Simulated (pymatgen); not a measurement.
# Powder pattern of SmSbTe

SmSbTe is tetragonal, space group P4/nmm (No. 129). This is a computed pattern, not a measured one: kinematic neutron intensities for neutrons of 2.52 Å from 10° to 150°, with B factors of 0.4 to 0.5 Å², nuclear scattering alone. Only the 25 strongest lines are included.

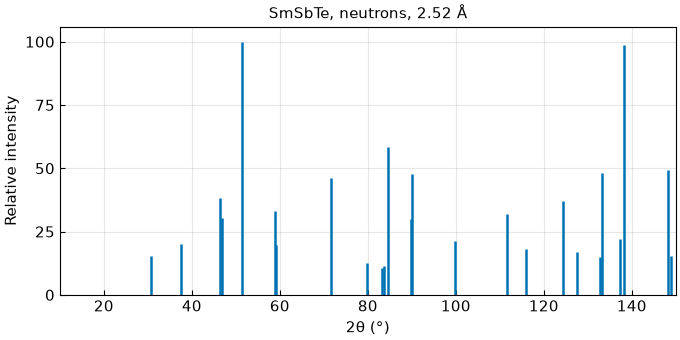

**Which spacing of lattice planes gives the strongest line?** d = λ / (2 sin θ) = 2.5200 / (2 × sin 25.735°) = 2.902 Å; the planes are (111).

**Where would the line at 46.51° stand with neutrons of 1.54 Å?** The spacing stays at 3.191 Å, so sin θ = 1.54 / (2 × 3.191) = 0.2413 and 2θ = 27.9°.

**(200) stands at 71.56° and (003) at 46.91°. What are a and c of this tetragonal cell?** (200) gives a = d√(h² + k²) = 2.155 × 2.000 = 4.31 Å; (003) gives c = 3d = 3 × 3.165 = 9.50 Å.

Cost of the run (pymatgen, neutron powder pattern, SmSbTe): 1.5 s of wall time on 1 thread of Arm Neoverse V1, shared host.
